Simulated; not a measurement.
## Run report: ReW₇O₂₄, geometry relaxation (part 1 of 3)

System: ReW₇O₂₄ (defect cell, 32 atoms in the cell).
Method: DFT PBE+U, scalar-relativistic, plane waves, PAW, Ueff = 6.2 eV on W d, spin-polarised.

The structure derives from a Materials Project entry. It belongs to a series of runs on one base structure; here: Re on a W site (a), charge +0, atoms relaxed at the host's cell, started again with a moment of 3 μB.

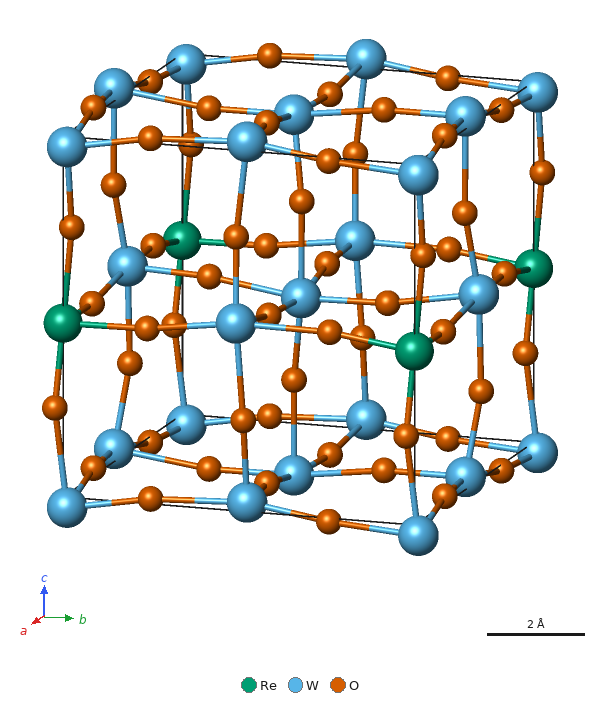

The input geometry (ball-and-stick view of the cell of the calculation, seen slightly off an axis). An atom can appear more than once, as a periodic image. Near neighbours in the periodic cell (some may lie outside the picture): Re has 6 O at 1.77 to 2.05 Å; W has 6 O at 1.79 to 2.12 Å; O has 1 Re at 1.77 to 2.05 Å and 1 W at 1.79 to 2.12 Å; O has 2 W at 1.80 to 2.07 Å.

Input
```yaml
crystal:
  lattice:
    - [0.0, -7.6543932698, 0.0]
    - [7.6543932698, 0.0, 0.0]
    - [0.0, 0.0, 7.6543932698]
  atoms:
    - { symbol: Re, position: [-0.01182297, -0.0044299904, 0.4788832837], spin: 3.0 }
    - { symbol: W, position: [0.0175855589, 0.0170207753, -0.0241446386] }
    - { symbol: W, position: [0.4837834388, 0.0080032228, 0.5217805832] }
    - { symbol: W, position: [0.5194067389, -0.0180219417, 0.0217389539] }
    - { symbol: W, position: [0.0064353959, 0.4940082396, 0.5212384748] }
    - { symbol: W, position: [-0.0168966448, 0.5175462503, 0.0213648417] }
    - { symbol: W, position: [0.5059119373, 0.509781643, 0.4781353589] }
    - { symbol: W, position: [0.4824716821, 0.4811190145, -0.0209987382] }
    - { symbol: O, position: [0.0239710445, -0.0157059047, 0.2512490215] }
    - { symbol: O, position: [-0.0188153703, 0.0179975713, 0.7450708313] }
    - { symbol: O, position: [0.4825830822, 0.014123129, 0.2532352177] }
    - { symbol: O, position: [0.5229250496, -0.0187061435, 0.7542191153] }
    - { symbol: O, position: [0.0144500534, 0.5172076039, 0.255813457] }
    - { symbol: O, position: [-0.0179043343, 0.4860628267, 0.7550855081] }
    - { symbol: O, position: [0.484018586, 0.481882754, 0.2437612048] }
    - { symbol: O, position: [0.5149475147, 0.5142859281, 0.7482372237] }
    - { symbol: O, position: [0.2561626609, 0.4987053421, 0.514680369] }
    - { symbol: O, position: [0.2455299822, 0.5032931357, -0.0174127298] }
    - { symbol: O, position: [0.7484032745, 0.4996142481, 0.4844655926] }
    - { symbol: O, position: [0.7477443037, 0.4941458664, 0.0180748529] }
    - { symbol: O, position: [0.2456772037, -2.11098e-05, 0.5236966044] }
    - { symbol: O, position: [0.2532555609, -0.0060740021, -0.0210876189] }
    - { symbol: O, position: [0.7536197546, -0.001567465, 0.4793733008] }
    - { symbol: O, position: [0.7565601098, 0.0034096426, 0.024214945] }
    - { symbol: O, position: [0.4953710821, 0.2439907653, -0.019061381] }
    - { symbol: O, position: [0.5019786638, 0.2472116932, 0.5161102988] }
    - { symbol: O, position: [1.0078048096, 0.2513946156, 0.0158188383] }
    - { symbol: O, position: [1.0011273867, 0.2393018406, 0.485952491] }
    - { symbol: O, position: [0.5061333948, 0.7458086033, 0.0183829244] }
    - { symbol: O, position: [0.4999641703, 0.7540816681, 0.481475764] }
    - { symbol: O, position: [0.9930147623, 0.7538209006, -0.0114507781] }
    - { symbol: O, position: [1.0002226936, 0.7590040367, 0.5160655126] }
  host:
    lattice:
      - [3.8271966349, 0.0, 0.0]
      - [0.0, 3.8271966349, 0.0]
      - [0.0, 0.0, 3.8271966349]
    atoms:
      - { symbol: W, position: [0.0, 0.0, 0.0] }
      - { symbol: O, position: [0.0, 0.0, 0.5] }
      - { symbol: O, position: [0.0, 0.5, 0.0] }
      - { symbol: O, position: [0.5, 0.0, 0.0] }
basis:
  ecutwfc: 420
  xc_grid: 2
kpoints:
  mp_grid: { grid: [2, 2, 2], shift: [0.5, 0.5, 0.5] }
hamiltonian:
  xc: pbe
  hubbard: { sites: [{ species: W, l: d, u_eff: 6.2 }] }
scf:
  occupations: { method: gaussian, width: 0.01 }
output:
  forces: true
  stress: false
  eigenvalues: true
  populations: true
  charged_corrections: { defect_position: [0.0, 0.0, 0.5] }
  write_density: true
  write_potential: true
  elf: true
  volumetric_format: npy
magnetization:
  spin_polarized: true
relax:
  adjacent_minimum: "off"
  f_tol: 0.025
  max_steps: 45
```

Command:
```bash
dft run input.yaml --threads 4 --pin off --max-ram 10240MiB --backend cpu --events-out ev --progress --plain --runs-dir out
```

Log
```
Re: projections on atomic orbitals take those of the free atom [Kr 4d10 4f14] 5s2 5p6 5d5 6s2, of charge +0.00 (hamiltonian.pseudopotentials.projection_atoms); the dataset's partial waves leave at most 7.1e-5 of an orbital's norm unspanned inside its sphere
W: projections on atomic orbitals take those of the free atom [Kr 4d10 4f14] 5s2 5p6 5d4 6s2, of charge +0.00 (hamiltonian.pseudopotentials.projection_atoms); the dataset's partial waves leave at most 6.5e-5 of an orbital's norm unspanned inside its sphere
O: projections on atomic orbitals take those of the free atom [He] 2s2 2p4, of charge +0.00 (hamiltonian.pseudopotentials.projection_atoms); the dataset's partial waves leave at most 1.9e-8 of an orbital's norm unspanned inside its sphere
Engine: dft, x86_64-unknown-linux-gnu
Pseudopotentials: kind: paw
Pseudopotential: Re, paw, valence charge 15, recommended cutoff 420 eV (normal), Re.paw
Pseudopotential: W, paw, valence charge 14, recommended cutoff 420 eV (normal), W.paw
Pseudopotential: O, paw, valence charge 6, recommended cutoff 420 eV (normal), O.paw
Functional definition: PBE
  parameter kappa = 0.804
  parameter beta = 0.06672455060314922
  exchange = pbe_x(kappa = kappa, mu = beta*pi^2/3)
  correlation = pbe_c(beta = beta)
Crystal: 32 atoms, lattice volume = 448.469 Å³
Basis set: ecut = 420 eV, 8733 PW (Γ), exchange–correlation on 108×108×108 points (8 copies of the dense FFT grid, shifted against one another)
Bands: 162, of which v1, the nominal top of the filled ones, is band 129 counted from 1 (128 counted from 0)
Symmetry: 1 space group operations
Space group: P1 (ITA 1), of the structure as read, at distance tolerance 7.7e-5 Å
Magnetic group: BNS 1.1 (UNI 1), of the structure as read, at distance tolerance 7.7e-5 Å
k-points: 4 of 8 (time reversal used)
Non-local potential: Re, projectors of the file, l = 0: 3, l = 1: 2, l = 2: 2, l = 3: 1
Non-local potential: W, projectors of the file, l = 0: 3, l = 1: 2, l = 2: 2, l = 3: 1
Non-local potential: O, projectors of the file, l = 0: 2, l = 1: 2, l = 2: 1
PAW form: soft (Blöchl's): semilocal exchange-correlation on the pseudo side does not see the compensation charge
PAW one-centre angular grid: Re, 590 points (default); XC on 64 Gauss nodes
PAW one-centre angular grid: W, 590 points (default); XC on 64 Gauss nodes
PAW one-centre angular grid: O, 110 points (default); XC on 64 Gauss nodes
Initial density: superposition of atomic densities (chi_scale 0.1, normalization cell, long waves kept (reshape's long-wave potential 0.22 eV rms))
Starting moments: Σ|m| = 3 μB on 1 of 32 sites
Initial wavefunctions: pseudopotential atomic-orbital guess
Functional: x = pbe(κ = 0.804, μ = 0.2195149727645171), c = pbe(β = 0.06672455060314922)
SCF iter   1: F=—  HF=-97165.847705 eV  |F-HF|=—  |Δ(HF+E_count)|=         —  Δρ=7.88e-2 (↑7.88e-2 ↓7.87e-2)  dr2=1.22e2  dr2_m=8.59e-1  M=1.000 μB ∫|m|=1.493 μB  β_m=0.30  ethr=3.10e-3  ⟨swp⟩=6.0  Hψ=4309  notcnv=0  defer=116
preconditioner: auto → Resta (q_TF=auto, 2.487 Å⁻¹)  ε∞=4.4  [insulator: Δε(μ)=0.099 eV  Ē_g=13.296 eV  σ=0.010 eV  W_gap=1.00  n_scr=122 (ndim 8)  ℏωp=24.4 eV  f_vac=0.117  D(μ)=0.00/eV (n_scr^D=0)  ε∞_Penn≈4.4]
spin=Collinear: Resta preconditioning applied to the charge; magnetization (m = ρ↑ − ρ↓) channel mixes plain (no charge-response kernel on spin).
SCF iter   2: F=—  HF=-97141.064199 eV  |F-HF|=—  |Δ(HF+E_count)|=    2.48e1  Δρ=3.38e-2 (↑3.25e-2 ↓3.38e-2)  dr2=2.09e1  dr2_m=4.81e-1  M=1.000 μB ∫|m|=1.393 μB  β_m=0.30  ethr=3.10e-3  ⟨swp⟩=3.0  Hψ=2396  notcnv=0  defer=200
SCF iter   3: F=—  HF=-97137.414031 eV  |F-HF|=—  |Δ(HF+E_count)|=    3.65e0  Δρ=2.03e-2 (↑2.03e-2 ↓1.95e-2)  dr2=2.21e0  dr2_m=3.70e-1  M=1.000 μB ∫|m|=1.430 μB  β_m=0.30  ethr=3.10e-3  ⟨swp⟩=3.6  Hψ=2016  notcnv=0  defer=200
SCF iter   4: F=—  HF=-97137.475496 eV  |F-HF|=—  |Δ(HF+E_count)|=   6.15e-2  Δρ=1.14e-2 (↑1.14e-2 ↓1.12e-2)  dr2=9.27e-1  dr2_m=2.12e-1  M=1.000 μB ∫|m|=1.327 μB  β_m=0.30  ethr=8.61e-4  ⟨swp⟩=3.0  Hψ=2236  notcnv=0  defer=224
SCF iter   5: F=—  HF=-97137.595317 eV  |F-HF|=—  |Δ(HF+E_count)|=   1.20e-1  Δρ=7.41e-3 (↑7.41e-3 ↓5.74e-3)  dr2=1.99e-1  dr2_m=1.50e-1  M=1.000 μB ∫|m|=1.295 μB  β_m=0.30  ethr=3.61e-4  ⟨swp⟩=3.0  Hψ=2076  notcnv=0  defer=224
SCF iter   6: F=—  HF=-97137.692577 eV  |F-HF|=—  |Δ(HF+E_count)|=   9.73e-2  Δρ=5.26e-3 (↑5.26e-3 ↓4.54e-3)  dr2=4.32e-2  dr2_m=9.24e-2  M=1.000 μB ∫|m|=1.292 μB  β_m=0.30  ethr=7.74e-5  ⟨swp⟩=2.5  Hψ=1644  notcnv=0  defer=224
SCF iter   7: F=—  HF=-97137.773956 eV  |F-HF|=—  |Δ(HF+E_count)|=   8.14e-2  Δρ=3.96e-3 (↑3.96e-3 ↓3.84e-3)  dr2=9.56e-3  dr2_m=6.04e-2  M=1.000 μB ∫|m|=1.295 μB  β_m=0.30  ethr=1.68e-5  ⟨swp⟩=3.0  Hψ=2022  notcnv=0  defer=224
Mixer restart at iter 7: flushing history
spin-set hold released at iteration 7 (site moments contracting): the magnetisation degrees of freedom join the quasi-Newton model from the next iteration; the mixer history was flushed
SCF iter   8: F=—  HF=-97137.831532 eV  |F-HF|=—  |Δ(HF+E_count)|=   5.76e-2  Δρ=3.84e-3 (↑3.84e-3 ↓2.96e-3)  dr2=1.51e-2  dr2_m=4.56e-2  M=1.000 μB ∫|m|=1.311 μB  β_m=0.65  ethr=3.72e-6  ⟨swp⟩=3.5  Hψ=2040  notcnv=0  defer=224
SCF iter   9: F=—  HF=-97137.940818 eV  |F-HF|=—  |Δ(HF+E_count)|=         —  Δρ=2.58e-3 (↑2.58e-3 ↓1.72e-3)  dr2=1.13e-2  dr2_m=1.72e-2  M=1.000 μB ∫|m|=1.376 μB  β_m=0.65  ethr=3.72e-6  ⟨swp⟩=3.5  Hψ=2610  notcnv=0  defer=224
Mixer restart at iter 9: flushing history
SCF iter  10: F=—  HF=-97137.979806 eV  |F-HF|=—  |Δ(HF+E_count)|=   3.90e-2  Δρ=1.98e-3 (↑1.98e-3 ↓1.09e-3)  dr2=7.84e-3  dr2_m=8.73e-3  M=1.000 μB ∫|m|=1.426 μB  β_m=0.53  ethr=3.72e-6  ⟨swp⟩=4.0  Hψ=2520  notcnv=0  defer=208
SCF iter  11: F=—  HF=-97138.014592 eV  |F-HF|=—  |Δ(HF+E_count)|=   3.48e-2  Δρ=9.90e-4 (↑8.02e-4 ↓9.90e-4)  dr2=1.31e-2  dr2_m=1.06e-3  M=1.000 μB ∫|m|=1.516 μB  β_m=0.60  ethr=3.05e-6  ⟨swp⟩=3.6  Hψ=2687  notcnv=0  defer=208
SCF iter  12: F=—  HF=-97138.016612 eV  |F-HF|=—  |Δ(HF+E_count)|=   2.02e-3  Δρ=3.96e-4 (↑3.96e-4 ↓3.04e-4)  dr2=6.70e-4  dr2_m=3.84e-4  M=1.000 μB ∫|m|=1.567 μB  β_m=0.80  ethr=3.05e-6  ⟨swp⟩=2.0  Hψ=2464  notcnv=0  defer=208
SCF iter  13: F=—  HF=-97140.799264 eV  |F-HF|=—  |Δ(HF+E_count)|=         —  Δρ=1.52e-2 (↑1.43e-2 ↓1.52e-2)  dr2=1.75e-2  dr2_m=8.89e-1  M=-1.000 μB ∫|m|=1.046 μB  β_m=1.00  ethr=2.61e-7  ⟨swp⟩=3.0  Hψ=2812  notcnv=0  defer=208
Mixer restart at iter 13: flushing history
SCF iter  14: F=—  HF=-97137.995445 eV  |F-HF|=—  |Δ(HF+E_count)|=    2.80e0  Δρ=2.18e-3 (↑1.84e-3 ↓2.18e-3)  dr2=2.11e-2  dr2_m=1.22e-2  M=-1.000 μB ∫|m|=1.152 μB  β_m=0.80  ethr=1.95e-5  ⟨swp⟩=5.4  Hψ=3536  notcnv=0  defer=208
SCF iter  15: F=—  HF=-97138.012490 eV  |F-HF|=—  |Δ(HF+E_count)|=   1.70e-2  Δρ=1.72e-3 (↑1.72e-3 ↓1.29e-3)  dr2=2.29e-2  dr2_m=3.82e-3  M=-1.000 μB ∫|m|=1.277 μB  β_m=0.78  ethr=8.22e-6  ⟨swp⟩=4.0  Hψ=2498  notcnv=0  defer=214
SCF iter  16: F=—  HF=-97138.015140 eV  |F-HF|=—  |Δ(HF+E_count)|=   2.65e-3  Δρ=1.28e-3 (↑9.57e-4 ↓1.28e-3)  dr2=1.48e-2  dr2_m=1.99e-3  M=-1.000 μB ∫|m|=1.348 μB  β_m=0.75  ethr=8.22e-6  ⟨swp⟩=3.0  Hψ=1962  notcnv=0  defer=214
SCF iter  17: F=—  HF=-97138.017230 eV  |F-HF|=—  |Δ(HF+E_count)|=   2.09e-3  Δρ=6.15e-4 (↑5.17e-4 ↓6.15e-4)  dr2=4.03e-3  dr2_m=5.76e-4  M=-1.000 μB ∫|m|=1.449 μB  β_m=0.68  ethr=5.77e-6  ⟨swp⟩=2.5  Hψ=2030  notcnv=0  defer=214
SCF iter  18: F=—  HF=-97138.017991 eV  |F-HF|=—  |Δ(HF+E_count)|=   7.62e-4  Δρ=2.47e-4 (↑2.47e-4 ↓2.47e-4)  dr2=4.80e-4  dr2_m=1.35e-4  M=-1.000 μB ∫|m|=1.525 μB  β_m=0.72  ethr=1.57e-6  ⟨swp⟩=2.5  Hψ=2057  notcnv=0  defer=214
SCF iter  19: F=—  HF=-97138.018344 eV  |F-HF|=—  |Δ(HF+E_count)|=         —  Δρ=1.66e-4 (↑1.49e-4 ↓1.66e-4)  dr2=2.09e-4  dr2_m=5.50e-5  M=-1.000 μB ∫|m|=1.558 μB  ethr=1.87e-7  ⟨swp⟩=2.5  Hψ=2254  notcnv=0  defer=214
Mixer restart at iter 19: flushing history
SCF iter  20: F=—  HF=-97138.017315 eV  |F-HF|=—  |Δ(HF+E_count)|=         —  Δρ=3.96e-4 (↑3.96e-4 ↓1.94e-4)  dr2=1.37e-3  dr2_m=1.93e-4  M=1.000 μB ∫|m|=1.565 μB  β_m=0.72  ethr=2.61e-7  ⟨swp⟩=4.0  Hψ=2650  notcnv=0  defer=208
SCF iter  21: F=—  HF=-97138.017775 eV  |F-HF|=—  |Δ(HF+E_count)|=   4.60e-4  Δρ=2.63e-4 (↑2.63e-4 ↓2.51e-4)  dr2=9.37e-4  dr2_m=6.77e-5  M=1.000 μB ∫|m|=1.575 μB  β_m=0.69  ethr=2.61e-7  ⟨swp⟩=2.0  Hψ=2516  notcnv=0  defer=208
SCF iter  22: F=—  HF=-97138.019192 eV  |F-HF|=—  |Δ(HF+E_count)|=         —  Δρ=4.12e-4 (↑4.12e-4 ↓1.86e-4)  dr2=6.55e-4  dr2_m=2.20e-4  M=1.000 μB ∫|m|=1.583 μB  β_m=1.00  ethr=2.61e-7  ⟨swp⟩=2.0  Hψ=1904  notcnv=0  defer=208
Mixer restart at iter 22: flushing history
SCF iter  23: F=—  HF=-97137.749652 eV  |F-HF|=—  |Δ(HF+E_count)|=         —  Δρ=6.52e-3 (↑6.52e-3 ↓3.34e-4)  dr2=2.67e-1  dr2_m=4.37e-2  M=1.000 μB ∫|m|=1.707 μB  ethr=1.95e-5  ⟨swp⟩=3.0  Hψ=1756  notcnv=0  defer=208
Mixer restart at iter 23: flushing history
SCF iter  24: F=—  HF=-97138.017892 eV  |F-HF|=—  |Δ(HF+E_count)|=         —  Δρ=2.11e-4 (↑2.11e-4 ↓1.60e-4)  dr2=4.07e-4  dr2_m=5.12e-5  M=1.000 μB ∫|m|=1.580 μB  β_m=0.69  ethr=2.55e-7  ⟨swp⟩=3.0  Hψ=2072  notcnv=0  defer=208
SCF iter  25: F=—  HF=-97138.018124 eV  |F-HF|=—  |Δ(HF+E_count)|=   2.32e-4  Δρ=2.19e-4 (↑2.19e-4 ↓1.90e-4)  dr2=6.38e-4  dr2_m=2.86e-5  M=1.000 μB ∫|m|=1.585 μB  β_m=0.61  ethr=1.59e-7  ⟨swp⟩=2.0  Hψ=2281  notcnv=0  defer=208
SCF iter  26: F=—  HF=-97138.018112 eV  |F-HF|=—  |Δ(HF+E_count)|=   1.14e-5  Δρ=1.23e-4 (↑1.23e-4 ↓7.09e-5)  dr2=6.73e-5  dr2_m=2.29e-5  M=1.000 μB ∫|m|=1.587 μB  β_m=0.21  ethr=1.59e-7  ⟨swp⟩=2.0  Hψ=1860  notcnv=0  defer=208
SCF iter  27: F=—  HF=-97138.018199 eV  |F-HF|=—  |Δ(HF+E_count)|=   8.68e-5  Δρ=1.09e-4 (↑1.09e-4 ↓4.77e-5)  dr2=3.81e-5  dr2_m=1.76e-5  M=1.000 μB ∫|m|=1.588 μB  β_m=0.25  ethr=2.62e-8  ⟨swp⟩=2.0  Hψ=1960  notcnv=0  defer=208
SCF iter  28: F=—  HF=-97138.018391 eV  |F-HF|=—  |Δ(HF+E_count)|=   1.92e-4  Δρ=7.29e-5 (↑7.29e-5 ↓1.48e-5)  dr2=1.15e-5  dr2_m=6.61e-6  M=1.000 μB ∫|m|=1.594 μB  β_m=0.49  ethr=6.08e-9  ⟨swp⟩=18.4  Hψ=13210  notcnv=0
SCF iter  29: F=—  HF=-97138.018608 eV  |F-HF|=—  |Δ(HF+E_count)|=   2.17e-4  Δρ=5.06e-5 (↑5.06e-5 ↓2.95e-5)  dr2=1.77e-5  dr2_m=1.83e-6  M=1.000 μB ∫|m|=1.598 μB  β_m=0.54  ethr=4.48e-9  ⟨swp⟩=14.9  Hψ=12699  notcnv=0
iter 30 did not close the SCF: its close was put off for a magnetic moment that had not settled (scf_convergence_deferred on its scf_iter line)
SCF iter  30: F=-97138.018694 eV  HF=-97138.018693 eV  |F-HF|=6.64e-7  |Δ(HF+E_count)|=   8.45e-5  Δρ=2.01e-5 (↑2.01e-5 ↓1.60e-5)  dr2=1.49e-6  dr2_m=9.78e-7  M=1.000 μB ∫|m|=1.599 μB  β_m=0.67  ethr=4.48e-9  ⟨swp⟩=11.8  Hψ=11544  notcnv=0
iter 31 did not close the SCF: its close was put off for a magnetic moment that had not settled (scf_convergence_deferred on its scf_iter line)
SCF iter  31: F=-97138.018698 eV  HF=-97138.018698 eV  |F-HF|=4.57e-7  |Δ(HF+E_count)|=   4.84e-6  Δρ=1.26e-5 (↑1.24e-5 ↓1.26e-5)  dr2=4.36e-7  dr2_m=5.45e-7  M=1.000 μB ∫|m|=1.599 μB  β_m=0.84  ethr=5.81e-10  ⟨swp⟩=9.5  Hψ=10076  notcnv=0
iter 32 did not close the SCF: its close was put off for a magnetic moment that had not settled (scf_convergence_deferred on its scf_iter line)
SCF iter  32: F=-97138.018699 eV  HF=-97138.018699 eV  |F-HF|=6.45e-7  |Δ(HF+E_count)|=   1.40e-6  Δρ=1.19e-5 (↑1.19e-5 ↓7.06e-6)  dr2=1.06e-6  dr2_m=1.95e-7  M=1.000 μB ∫|m|=1.599 μB  β_m=0.92  ethr=1.70e-10  ⟨swp⟩=7.5  Hψ=8877  notcnv=0
SCF iter  33: F=-97138.018700 eV  HF=-97138.018700 eV  |F-HF|=1.62e-7  |Δ(HF+E_count)|=   6.11e-7  Δρ=4.34e-6 (↑4.34e-6 ↓4.16e-6)  dr2=2.17e-7  dr2_m=2.08e-8  M=1.000 μB ∫|m|=1.599 μB  ethr=1.70e-10  ⟨swp⟩=8.5  Hψ=9249  notcnv=0
SCF 1 converged in 33 iterations: F = -97138.018700 eV  dr2 = 2.17e-7
```

The PBE+U relaxation behind this (32 atoms in its input) took 94 s on 4 threads of Intel Xeon Platinum 8375C (Ice Lake), with a peak memory of 2.1 GiB. The machine was shared, so the time is rough. The program was a development build.
